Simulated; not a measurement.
## Collinear magnetic orders of TbIn3

Aim: find out whether TbIn3 carries moments, and which collinear order costs least.

Calculated with an electronic-structure code; PBE with U = 6 eV on Tb f; plane-wave spin-polarised DFT, collinear, default PAW files, self-consistent single point.

In doubt: a part-filled 4f shell, where there is one, can sit in one of many states, so energies may not be the lowest and differences between runs may mislead.

## (1) The starting structure

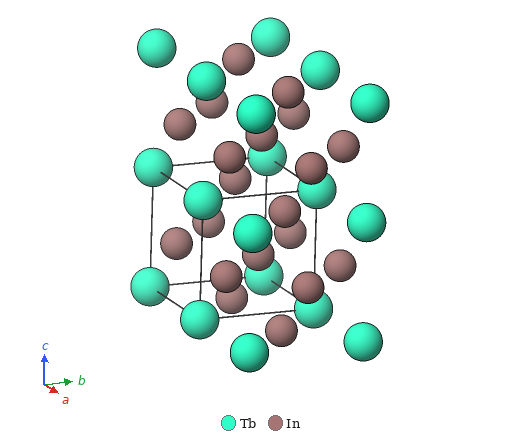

The starting structure, seen slightly off an axis (terbium teal, indium brown). 2×1×2 cells are drawn. Some periodic images of atoms are drawn too.

Coordinates:

```cif
data_structure
_symmetry_space_group_name_H-M 'Pm-3m'
_symmetry_Int_Tables_number 221
_cell_length_a 4.5896
_cell_length_b 4.5896
_cell_length_c 4.5896
_cell_angle_alpha 90.000
_cell_angle_beta 90.000
_cell_angle_gamma 90.000
_cell_volume 96.68
loop_
_atom_site_label
_atom_site_type_symbol
_atom_site_symmetry_multiplicity
_atom_site_Wyckoff_symbol
_atom_site_fract_x
_atom_site_fract_y
_atom_site_fract_z
_atom_site_occupancy
Tb1 Tb 1 a 0.00000 0.00000 0.00000 1
In1 In 3 c 0.00000 0.50000 0.50000 1
```

## (2) Run 1 (ferro +)

The first start has every moment pointing the same way.

Contents of input.yaml:

```yaml
crystal:
  lattice:
    - [4.5896, 0.0, 0.0]
    - [0.0, 4.5896, 0.0]
    - [0.0, 0.0, 4.5896]
  atoms:
    - { symbol: Tb, position: [0.0, 0.0, 0.0], spin: 6.0 }
    - { symbol: In, position: [0.0, 0.5, 0.5] }
    - { symbol: In, position: [0.5, 0.0, 0.5] }
    - { symbol: In, position: [0.5, 0.5, 0.0] }
magnetization:
  spin_polarized: true
kpoints:
  mp_grid: { grid: [10, 10, 10] }
hamiltonian:
  xc: pbe
  hubbard: { sites: [{ species: Tb, l: f, u_eff: 6.0 }] }
scf:
  occupations: { method: fermi_dirac, width: 0.15 }
checkpoint:
  write: ground.run
  compress: false
  write_wavefunctions: false
  write_every: 100000
```

Started as:

```console
$ dft run input.yaml --threads 2 --pin off --max-ram 5120MiB --backend cpu --events-out ev --progress --plain --runs-dir out
```

Numbers of over 12 decimals in the logs are rounded to 6 here.

What it wrote:

```text
Tb: projections on atomic orbitals take those of the free atom [Kr 4d10] 4f9 5s2 5p6 5d0 6s2, of charge +0.00 (hamiltonian.pseudopotentials.projection_atoms); the dataset's partial waves leave at most 4.5e-4 of an orbital's norm unspanned inside its sphere
In: projections on atomic orbitals take those of the free atom [Kr] 4d10 5s2 5p1, of charge +0.00 (hamiltonian.pseudopotentials.projection_atoms); the dataset's partial waves leave at most 3.8e-6 of an orbital's norm unspanned inside its sphere
band count auto-derived: 40 (N_el = 58.0; filled up to band 29; 39 by the electrons, moments and atoms)
Engine: dft, aarch64-unknown-linux-gnu
Pseudopotentials: kind: paw
Pseudopotential: Tb, paw, valence charge 19, recommended cutoff 420 eV (normal), Tb.paw
Pseudopotential: In, paw, valence charge 13, recommended cutoff 420 eV (normal), In.paw
Functional definition: PBE
  parameter kappa = 0.804
  parameter beta = 0.066725
  exchange = pbe_x(kappa = kappa, mu = beta*pi^2/3)
  correlation = pbe_c(beta = beta)
Crystal: 4 atoms, lattice volume = 96.677 Å³
Basis set: ecut = 420 eV, 1863 PW (Γ)
Bands: 40, of which v1, the nominal top of the filled ones, is band 29 counted from 1 (28 counted from 0)
Symmetry: 48 space group operations
Space group: Pm-3m (ITA 221), of the structure as read, at distance tolerance 4.6e-5 Å
Magnetic group: BNS 221.92 (UNI 1594), of the structure as read, at distance tolerance 4.6e-5 Å
k-points: 56 of 1000
Non-local potential: Tb, projectors of the file, l = 0: 3, l = 1: 2, l = 2: 2, l = 3: 3
Non-local potential: In, projectors of the file, l = 0: 2, l = 1: 2, l = 2: 2, l = 3: 2
PAW form: soft (Blöchl's): semilocal exchange-correlation on the pseudo side does not see the compensation charge
PAW one-centre angular grid: Tb, 590 points (default); XC on 64 Gauss nodes
PAW one-centre angular grid: In, 590 points (default); XC on 64 Gauss nodes
Initial density: superposition of atomic densities (chi_scale 0.1, normalization cell)
Initial wavefunctions: pseudopotential atomic-orbital guess
Functional: x = pbe(κ = 0.804, μ = 0.219515), c = pbe(β = 0.066725)
SCF iter   1: F=—  HF=-26738.082241 eV  |F-HF|=—  |Δ(HF+E_count)|=         —  Δρ=4.78e-2 (↑1.30e-2 ↓4.78e-2)  dr2=2.06e0  dr2_m=5.18e-1  M=6.065 μB ∫|m|=6.152 μB  β_m=0.30  ethr=3.10e-3  ⟨swp⟩=6.5  Hψ=18966  notcnv=0  defer=63
preconditioner: auto → Kerker (q_TF=auto, 2.506 Å⁻¹)  [metal: Δε(μ)=0.041 eV  Ē_g=13.688 eV  σ=0.150 eV  W_gap=0.07  n_scr=26 (ndim 8)  ℏωp=28.3 eV  f_vac=0.000  D(μ)=1.52/eV (n_scr^D=6)]
spin=Collinear: Kerker preconditioning applied to the charge; magnetization (m = ρ↑ − ρ↓) channel mixes plain (no charge-response kernel on spin).
SCF iter   2: F=—  HF=-26738.192041 eV  |F-HF|=—  |Δ(HF+E_count)|=   1.10e-1  Δρ=3.64e-2 (↑1.10e-2 ↓3.64e-2)  dr2=1.03e0  dr2_m=3.76e-1  M=6.109 μB ∫|m|=6.200 μB  β_m=0.65  ethr=3.10e-3  ⟨swp⟩=2.1  Hψ=6810  notcnv=1
SCF iter   3: F=—  HF=-26738.568803 eV  |F-HF|=—  |Δ(HF+E_count)|=   3.77e-1  Δρ=6.65e-3 (↑6.65e-3 ↓3.15e-3)  dr2=1.00e-1  dr2_m=4.52e-3  M=6.147 μB ∫|m|=6.253 μB  β_m=0.58  ethr=1.78e-3  ⟨swp⟩=2.7  Hψ=9333  notcnv=0
SCF iter   4: F=—  HF=-26738.515729 eV  |F-HF|=—  |Δ(HF+E_count)|=   5.31e-2  Δρ=2.67e-3 (↑1.94e-3 ↓2.67e-3)  dr2=1.68e-2  dr2_m=1.48e-3  M=6.145 μB ∫|m|=6.260 μB  β_m=0.79  ethr=1.73e-4  ⟨swp⟩=2.5  Hψ=9303  notcnv=0  defer=1
SCF iter   5: F=—  HF=-26738.525961 eV  |F-HF|=—  |Δ(HF+E_count)|=   1.02e-2  Δρ=9.44e-4 (↑8.65e-4 ↓9.44e-4)  dr2=4.96e-3  dr2_m=4.69e-5  M=6.139 μB ∫|m|=6.259 μB  β_m=0.90  ethr=2.89e-5  ⟨swp⟩=2.0  Hψ=6996  notcnv=0
SCF iter   6: F=—  HF=-26738.525261 eV  |F-HF|=—  |Δ(HF+E_count)|=   7.00e-4  Δρ=3.29e-4 (↑2.25e-4 ↓3.29e-4)  dr2=5.20e-4  dr2_m=4.49e-6  M=6.134 μB ∫|m|=6.258 μB  β_m=0.89  ethr=8.55e-6  ⟨swp⟩=2.0  Hψ=8086  notcnv=0
SCF iter   7: F=—  HF=-26738.525080 eV  |F-HF|=—  |Δ(HF+E_count)|=   1.81e-4  Δρ=1.19e-4 (↑9.79e-5 ↓1.19e-4)  dr2=5.76e-5  dr2_m=5.42e-6  M=6.134 μB ∫|m|=6.257 μB  β_m=0.94  ethr=8.96e-7  ⟨swp⟩=2.0  Hψ=7989  notcnv=0
Symmetry: 16 space group operations
k-points: 126 of 1000
Initial density: handed on by an earlier stage of this run
SCF iter   1: F=—  HF=-26738.531325 eV  |F-HF|=—  |Δ(HF+E_count)|=         —  Δρ=1.35e-2 (↑2.60e-4 ↓1.35e-2)  dr2=2.71e-2  dr2_m=4.10e-2  M=6.136 μB ∫|m|=6.256 μB  ethr=1.72e-6  ⟨swp⟩=9.0  Hψ=60391  notcnv=0  defer=127
iteration 1: the SCF starts in the orbital order of the open f shells that the search before it chose, by its bands or by converging an SCF in each of two, with that order's moments; no other order was found more than 0.2 meV higher (one found slightly lower counts as degenerate)
preconditioner: auto → Kerker (q_TF=auto, 2.506 Å⁻¹)  [metal: Δε(μ)=0.053 eV  Ē_g=14.585 eV  σ=0.150 eV  W_gap=0.09  n_scr=26 (ndim 8)  ℏωp=28.3 eV  f_vac=0.000  D(μ)=1.57/eV (n_scr^D=6)]
spin=Collinear: Kerker preconditioning applied to the charge; magnetization (m = ρ↑ − ρ↓) channel mixes plain (no charge-response kernel on spin).
SCF iter   2: F=—  HF=-26738.537684 eV  |F-HF|=—  |Δ(HF+E_count)|=   6.36e-3  Δρ=5.70e-4 (↑5.70e-4 ↓2.05e-4)  dr2=1.33e-4  dr2_m=7.44e-5  M=6.136 μB ∫|m|=6.257 μB  β_m=0.30  ethr=1.72e-6  ⟨swp⟩=3.2  Hψ=30115  notcnv=0
SCF iter   3: F=—  HF=-26738.537702 eV  |F-HF|=—  |Δ(HF+E_count)|=   1.79e-5  Δρ=4.15e-4 (↑4.15e-4 ↓1.37e-4)  dr2=7.41e-5  dr2_m=4.13e-5  M=6.136 μB ∫|m|=6.257 μB  β_m=0.61  ethr=2.29e-7  ⟨swp⟩=2.0  Hψ=11612  notcnv=0
SCF iter   4: F=—  HF=-26738.537743 eV  |F-HF|=—  |Δ(HF+E_count)|=   4.18e-5  Δρ=7.82e-5 (↑7.82e-5 ↓3.37e-5)  dr2=6.94e-6  dr2_m=1.24e-6  M=6.136 μB ∫|m|=6.257 μB  β_m=0.57  ethr=1.28e-7  ⟨swp⟩=2.0  Hψ=17193  notcnv=0
SCF iter   5: F=—  HF=-26738.537741 eV  |F-HF|=—  |Δ(HF+E_count)|=   2.16e-6  Δρ=1.59e-5 (↑1.59e-5 ↓1.29e-5)  dr2=1.51e-6  dr2_m=3.48e-8  M=6.137 μB ∫|m|=6.258 μB  β_m=0.78  ethr=1.20e-8  ⟨swp⟩=2.0  Hψ=17356  notcnv=0
SCF iter   6: F=-26738.537741 eV  HF=-26738.537741 eV  |F-HF|=2.54e-8  |Δ(HF+E_count)|=   1.76e-7  Δρ=3.96e-6 (↑3.96e-6 ↓3.44e-6)  dr2=6.26e-8  dr2_m=2.18e-9  M=6.137 μB ∫|m|=6.258 μB  ethr=1.72e-10  ⟨swp⟩=3.7  Hψ=43190  notcnv=0
SCF 1 converged in 6 iterations: F = -26738.537741 eV  dr2 = 6.26e-8
  greatest PAW one-centre occupation: 0.996 electrons in one spin orbital (limit 2), on the Tb atom at site 0 (counted from 0), in its partial waves of l = 0
SCF converged after 13 iterations (7 of them in the search for the orbital order of the open f shells)
Magnetization: 6.1366 μB (32.0683 up, 25.9317 down)
Absolute magnetization: 6.2561 μB (∫|ρ↑−ρ↓|, with the PAW one-centre terms)
Spin contamination: 0.0813 ħ² per cell (⟨S²⟩ above its minimum at these occupations)
Per-site moments (μB) at R_I (Å): [(6.113501, 1.338702), (-0.010477, 1.338702), (-0.012695, 1.338702), (-0.012695, 1.338702)]
Free energy (F): -26738.537741 eV
Harris-Foulkes:  -26738.537741 eV  (|F-HF|=2.54e-8)
Internal energy: -26738.415616 eV  (E = F + TS)
E sigma→0 (E₀):  -26738.476678 eV
Entropy (-TS):   -0.122125 eV (-30.531 meV/atom)
Fermi energy:    12.876347 eV
--- Per-component energies (eV) ---
  E_band       = -25.830574
  E_kinetic    = 1088.841363
  E_local      = -5689.675070  (includes V_loc(G=0)·N_el)
  E_nonlocal   = 1748.487054
  E_hartree    = 2268.239236
  E_xc         = -841.381052
  E_vxc        = -510.919734  (∫ρ·V_xc dr)
  E_hubbard    = 0.159501  (on-site DFT+U / exact-exchange correction)
  E_vhub       = -23.649241  (the Hubbard potential's part of the band-sum identity)
  E_paw        = -19168.784171  (= ΣΔE_a)
  E_vpaw       = -1175.388998  (= ΣTr[D̂ρ^β])
  E_aug_tail   = 0.000074  (compensation charges beyond the density's cutoff)
  E_ewald      = -6144.302551
  E_smearing   = -0.122125  (= −TS)
  E_closure    = 0.000000  (closes the sum)
  Σ components = -26738.537741   (vs F -26738.537741, Δ=0.00e0)
--- Band table (eV; the first three rows and the last of 252) ---
  k-point 0 ↑: bands = [... 25 lower, 4.0695, 5.0968, 9.8744, 9.9106, 11.3281, 11.3281, 11.3319, 14.5872, ... 7 higher]
  k-point 1 ↑: bands = [... 25 lower, 4.0698, 5.0982, 9.3449, 9.9488, 11.3277, 11.3357, 11.7357, 14.4647, ... 7 higher]
  k-point 2 ↑: bands = [... 25 lower, 4.0705, 5.1021, 8.3587, 10.1449, 11.3148, 11.3347, 12.3819, 14.2368, ... 7 higher]
  k-point 125 ↓: bands = [... 25 lower, 10.6774, 10.6774, 14.6049, 14.6049, 14.6354, 14.9872, 15.0871, 15.0871, ... 7 higher]
Occupation matrices written to <dir>
```

The job ended after 74 s (2 threads of Arm Neoverse V1, shared host; peak memory 0.95 GiB; 2.4 min of CPU time).

Site moment by atom:

```csv
atom,site moment (μB)
Tb1,6.11
In2,-0.01
In3,-0.01
In4,-0.01
```

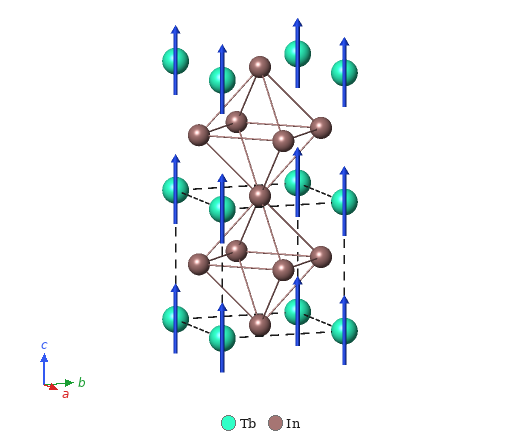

Site moment as arrows, the longest 6.11 μB. Up and down stand for the sign. Arrows give size and sign along the axis of quantisation, drawn up and down the page. 1×1×2 cells are drawn. Some periodic images of atoms are drawn too.

The run ends ferromagnetic, with moments up to 6.11 μB.

## (3) Run 2 (antiferro q=(0,1/2,1/2) +−)

Wavevectors q are in fractions of the reciprocal vectors of the first cell as typed.

Now an order with opposed moments, at the same cutoff and smearing.

The shells start from the occupation matrices of the lowest run so far, in the hope that the orders share one orbital state.

This order needs a doubled cell of 8 atoms.

Contents of input.yaml:

```yaml
crystal:
  lattice:
    - [4.5896, 0.0, 0.0]
    - [0.0, 9.1792, 0.0]
    - [0.0, 4.5896, 4.5896]
  atoms:
    - { symbol: Tb, position: [0.0, 0.0, 0.0], spin: 6.0 }
    - { symbol: Tb, position: [0.0, 0.5, 0.0], spin: -6.0 }
    - { symbol: In, position: [0.0, 0.0, 0.5] }
    - { symbol: In, position: [0.0, 0.5, 0.5] }
    - { symbol: In, position: [0.5, 0.75, 0.5] }
    - { symbol: In, position: [0.5, 0.25, 0.5] }
    - { symbol: In, position: [0.5, 0.25, 0.0] }
    - { symbol: In, position: [0.5, 0.75, 0.0] }
magnetization:
  spin_polarized: true
kpoints:
  mp_grid: { grid: [10, 5, 10] }
hamiltonian:
  xc: pbe
  hubbard:
    occupation_matrices:
      a0_more:
        matrix:
          - [0.9956, 0.0, 0.0, 0.0, 0.0, 0.0, 0.0]
          - [0.0, 0.9963, 0.0, 0.0, 0.0, 0.0006, 0.0]
          - [0.0, 0.0, 0.9958, 0.0, 0.0, 0.0, -0.0001]
          - [0.0, 0.0, 0.0, 0.9959, 0.0, 0.0, 0.0]
          - [0.0, 0.0, 0.0, 0.0, 0.9958, 0.0, 0.0]
          - [0.0, 0.0006, 0.0, 0.0, 0.0, 0.996, 0.0]
          - [0.0, 0.0, -0.0001, 0.0, 0.0, 0.0, 0.9957]
      a0_less:
        matrix:
          - [0.0025, 0.0, 0.0, 0.0002, 0.0, 0.0, 0.0]
          - [0.0, 0.6242, 0.0, 0.0, 0.0, 0.4812, 0.0]
          - [0.0, 0.0, 0.0045, 0.0, 0.0, 0.0, -0.0013]
          - [0.0002, 0.0, 0.0, 0.0053, 0.0, 0.0, 0.0]
          - [0.0, 0.0, 0.0, 0.0, 0.0027, 0.0, 0.0]
          - [0.0, 0.4812, 0.0, 0.0, 0.0, 0.3757, 0.0]
          - [0.0, 0.0, -0.0013, 0.0, 0.0, 0.0, 0.0034]
    sites:
      - { site: 0, l: f, u_eff: 6.0, starting_ns: [{ spin: up, occupation_matrix: a0_more }, { spin: down, occupation_matrix: a0_less }] }
      - { site: 1, l: f, u_eff: 6.0, starting_ns: [{ spin: up, occupation_matrix: a0_less }, { spin: down, occupation_matrix: a0_more }] }
scf:
  occupations: { method: fermi_dirac, width: 0.15 }
  lower_state_search: "off"
checkpoint:
  write: ground.run
  compress: false
  write_wavefunctions: false
  write_every: 100000
```

What it wrote:

```text
Warning: crystal.symmetry: narrowed to the stabiliser of the occupation matrices — unitary ops 16 → 8, anti-unitary 16 → 8; lowered by the specified shells (site 0, l: f), (site 1, l: f); largest admitted image defect 4.4e-16, smallest excluded 5.6e-5 — at a rounding scale rather than a splitting's, so precision (not physics) most likely lowered the group: (i) a fixed point transcribed at too few decimals — re-emit the block at full precision (to 7 decimals or more, rounded to nearest) from a symmetrised source (a converged report's `n_mat` / `n_mat_spinor`) (of a frozen-density pass: in the run whose state it reads); [rest of the remark cut]
[...]
band count auto-derived: 79, from the close of a first SCF at 77 (N_el = 116.0; filled up to band 58; 77 by the electrons, moments and atoms)
[...]
Crystal: 8 atoms, lattice volume = 193.355 Å³
Basis set: ecut = 420 eV, 3787 PW (Γ)
Bands: 77, of which v1, the nominal top of the filled ones, is band 58 counted from 1 (57 counted from 0)
Symmetry: 8 space group operations
k-points: 108 of 500
[...]
Starting moments: Σ|m| = 12 μB on 2 of 8 sites
[...]
SCF iter   1: F=—  HF=-53478.090063 eV  |F-HF|=—  |Δ(HF+E_count)|=         —  Δρ=4.09e-2 (↑4.09e-2 ↓4.09e-2)  dr2=5.46e0  dr2_m=1.36e0  M=0.000 μB ∫|m|=12.508 μB  β_m=1.00  ethr=3.10e-3  ⟨swp⟩=6.6  Hψ=32825  notcnv=0  defer=2
[...]
SCF iter   8: F=—  HF=-53477.084744 eV  |F-HF|=—  |Δ(HF+E_count)|=   1.02e-2  Δρ=1.62e-4 (↑1.62e-4 ↓1.62e-4)  dr2=3.28e-4  dr2_m=1.46e-6  M=0.000 μB ∫|m|=12.743 μB  β_m=0.30  ethr=6.74e-7  ⟨swp⟩=2.0  Hψ=14541  notcnv=0
[...]
spin-set hold released at iteration 8 (site moments contracting): the magnetisation degrees of freedom join the quasi-Newton model from the next iteration; the mixer history was flushed
SCF iter   9: F=—  HF=-53477.089991 eV  |F-HF|=—  |Δ(HF+E_count)|=   5.25e-3  Δρ=1.33e-4 (↑1.33e-4 ↓1.33e-4)  dr2=2.24e-4  dr2_m=1.14e-6  M=0.000 μB ∫|m|=12.741 μB  β_m=0.65  ethr=2.83e-7  ⟨swp⟩=2.0  Hψ=13898  notcnv=0
[...]
SCF iter  14: F=-53477.095354 eV  HF=-53477.095354 eV  |F-HF|=5.42e-9  |Δ(HF+E_count)|=   6.57e-8  Δρ=1.31e-6 (↑1.31e-6 ↓1.31e-6)  dr2=2.84e-8  dr2_m=5.78e-11  M=0.000 μB ∫|m|=12.736 μB  ethr=8.62e-11  ⟨swp⟩=3.1  Hψ=29559  notcnv=0
SCF 1, on 77 bands, converged in 14 iterations: F = -53477.095354 eV; the run's SCF on all bands comes behind
[...]
The result of the SCF on 77 bands, without forces or a stress, told ahead of the SCF on all bands, whose result is the run's:
SCF converged after 14 iterations
Magnetization: 0.0000 μB (58.0000 up, 58.0000 down)
Absolute magnetization: 12.7444 μB (∫|ρ↑−ρ↓|, with the PAW one-centre terms)
[...]
Per-site moments (μB) at R_I (Å): [(6.160376, 1.338702), (-6.160376, 1.338702), (1.0748249553453979e-15, 1.338702), (-1.0748249553453979e-15, 1.338702), (-1.497110504829832e-16, 1.338702), (1.4971105048298325e-16, 1.338702), (-4.5711014714682295e-17, 1.338702), (3.3898748267629747e-17, 1.338702)]
Free energy (F): -53477.095354 eV
[...]
Internal energy: -53476.851784 eV  (E = F + TS)
E sigma→0 (E₀):  -53476.973569 eV
Entropy (-TS):   -0.243570 eV (-30.446 meV/atom)
Fermi energy:    12.873454 eV
[...]
--- Specified on-site occupations, and those of the state reported ---
  electrons in the specified blocks: 15.9788 specified, 15.9785 found
  site 1 (l=f) ↑: largest change of an orbital's occupation 0.0003; electrons 1.0183 specified, 1.0179 found; spectral distance 0.0002
  site 0 (l=f) ↓: largest change of an orbital's occupation 0.0003; electrons 1.0183 specified, 1.0179 found; spectral distance 0.0002
[...]
--- Band table (eV; the first three rows and the last of 216) ---
  k-point 0 ↑: bands = [... 54 lower, 11.3413, 11.3431, 12.4094, 12.4094, 14.0561, 14.5153, 14.5153, 14.6367, ... 15 higher]
  k-point 1 ↑: bands = [... 54 lower, 11.3519, 11.7693, 12.2485, 12.5098, 14.0230, 14.4110, 14.5261, 14.6562, ... 15 higher]
  k-point 2 ↑: bands = [... 54 lower, 11.3655, 11.9194, 12.4375, 12.8058, 13.8374, 13.9458, 14.1232, 14.3972, ... 15 higher]
  k-point 107 ↓: bands = [... 54 lower, 11.6322, 11.6696, 11.6866, 11.9315, 12.8003, 13.9245, 13.9312, 14.6098, ... 15 higher]
Bands: 79, of which v1, the nominal top of the filled ones, is band 58 counted from 1 (57 counted from 0)
[...]
Starting moments: Σ|m| = 12 μB on 2 of 8 sites; this step starts from the density that it was given
iter 1 solved again at ethr=1.64e-8 eV; its pass at ethr=3.10e-3 eV (dr2=1.91e-5 eV) is discarded
[...]
SCF iter   2: F=-53477.095354 eV  HF=-53477.095354 eV  |F-HF|=1.56e-9  |Δ(HF+E_count)|=   2.90e-9  Δρ=1.16e-6 (↑1.16e-6 ↓1.16e-6)  dr2=1.98e-8  dr2_m=5.45e-11  M=0.000 μB ∫|m|=12.736 μB  ethr=2.49e-11  ⟨swp⟩=7.3  Hψ=32427  notcnv=0
SCF 2 converged in 2 iterations: F = -53477.095354 eV  dr2 = 1.98e-8
SCF converged after 16 iterations (14 of them on 77 bands)
Magnetization: 0.0000 μB (58.0000 up, 58.0000 down)
Absolute magnetization: 12.7444 μB (∫|ρ↑−ρ↓|, with the PAW one-centre terms)
[...]
Per-site moments (μB) at R_I (Å): [(6.160375, 1.338702), (-6.160375, 1.338702), (9.956273052109143e-16, 1.338702), (-9.956273052109143e-16, 1.338702), (-1.143203595459282e-16, 1.338702), (1.143203595459279e-16, 1.338702), (-1.3525298363683537e-16, 1.338702), (1.234407117868028e-16, 1.338702)]
Free energy (F): -53477.095354 eV
[...]
Internal energy: -53476.851784 eV  (E = F + TS)
E sigma→0 (E₀):  -53476.973569 eV
Entropy (-TS):   -0.243570 eV (-30.446 meV/atom)
Fermi energy:    12.873459 eV
[...]
--- Specified on-site occupations, and those of the state reported ---
  electrons in the specified blocks: 15.9788 specified, 15.9785 found
[...]
--- Band table (eV; the first three rows and the last of 216) ---
  k-point 0 ↑: bands = [... 54 lower, 11.3413, 11.3431, 12.4094, 12.4094, 14.0561, 14.5153, 14.5153, 14.6367, ... 17 higher]
  k-point 1 ↑: bands = [... 54 lower, 11.3519, 11.7693, 12.2485, 12.5098, 14.0230, 14.4110, 14.5262, 14.6563, ... 17 higher]
  k-point 2 ↑: bands = [... 54 lower, 11.3655, 11.9195, 12.4375, 12.8058, 13.8374, 13.9458, 14.1232, 14.3972, ... 17 higher]
  k-point 107 ↓: bands = [... 54 lower, 11.6322, 11.6697, 11.6866, 11.9315, 12.8003, 13.9245, 13.9312, 14.6099, ... 17 higher]
Occupation matrices written to <dir>
```

Elapsed: 2.7 min, on 2 threads; peak memory 2.5 GiB.

Site moment by atom:

```csv
atom,site moment (μB)
Tb1,6.16
Tb2,-6.16
In3,0.00
In4,0.00
In5,0.00
In6,0.00
In7,0.00
In8,0.00
```

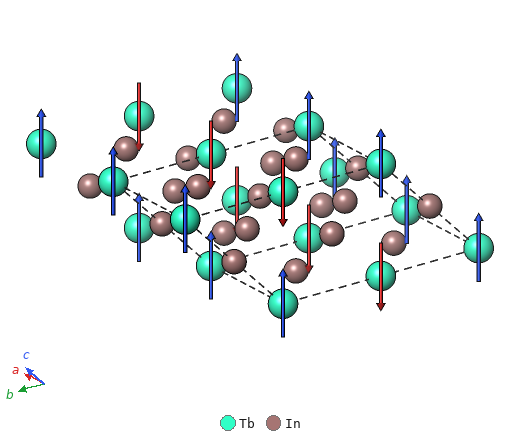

Site moment as arrows, the longest 6.16 μB. Up and down stand for the sign. Arrows give size and sign along the axis of quantisation, drawn up and down the page. The two directions have two colours. 2×1×1 cells are drawn. Some periodic images of atoms are drawn too.

The run ends antiferromagnetic, with moments up to 6.16 μB, 2.48 meV an atom below the first run in free energy.

[end of part 1 of 2]

[Logs and program files are shortened in this print: banners, set-up blocks, solver, clock and traceback lines can be left out without a mark of their own.]

[Logs are printed without paths, hosts, clocks, repeated set-up lines and the standing remarks that a program may print on its own settings, such as how far it seeks lower states.]

[Hosts, paths, dates, database ids (printed as entryN), source tags and the programs' standing remarks are cut or masked in the printed files.]

[Where a cell is said to come from a database of computed structures, the database is the Materials Project.]
